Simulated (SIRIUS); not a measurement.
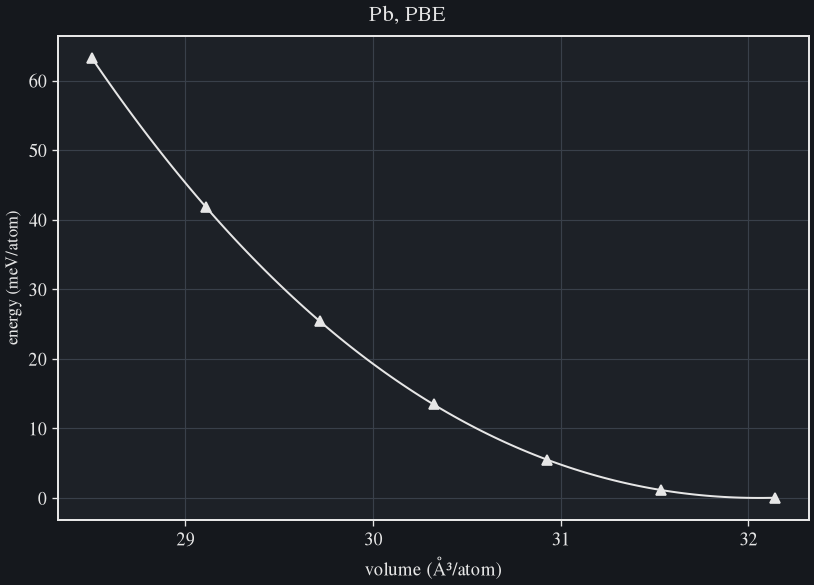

The plot gives the computed energy against volume for Pb, space group Fm-3m (No. 225).

Cell as given: a = 3.500 Å, b = 3.500 Å, c = 3.500 Å, α = 60.00°, β = 60.00°, γ = 60.00°; 1 atom.

Calculation (SIRIUS 7.10.0): plane-wave DFT, no spin polarisation; energies at scaled volumes of the given cell, shape and fractions fixed, counted from the fit's minimum, third-order Birch-Murnaghan fit. Level: PBE.

| setting | value |
| --- | --- |
| k mesh | 8×8×8 |
| occupations | Fermi–Dirac |
| smearing width | 0.05 eV |
| potentials | dojo sr pbe 0.4 stringent |
| wave cutoff | 1202 eV |
| density cutoff | 4809 eV |

> Give the fitted equation-of-state parameters.

A third-order Birch–Murnaghan fit gives V0 = 32.06 Å³/atom, B0 = 41.4 GPa and B′ = 4.5.

Limits of the calculation: the fit and the printed pressures don't fully agree, or the minimum lies near the end of the range; spin-orbit coupling left out, heavy elements.

The SIRIUS run behind this took 4.7 min (wall time) on one thread of Arm Neoverse V1. The host was shared with other jobs, which can slow a run.
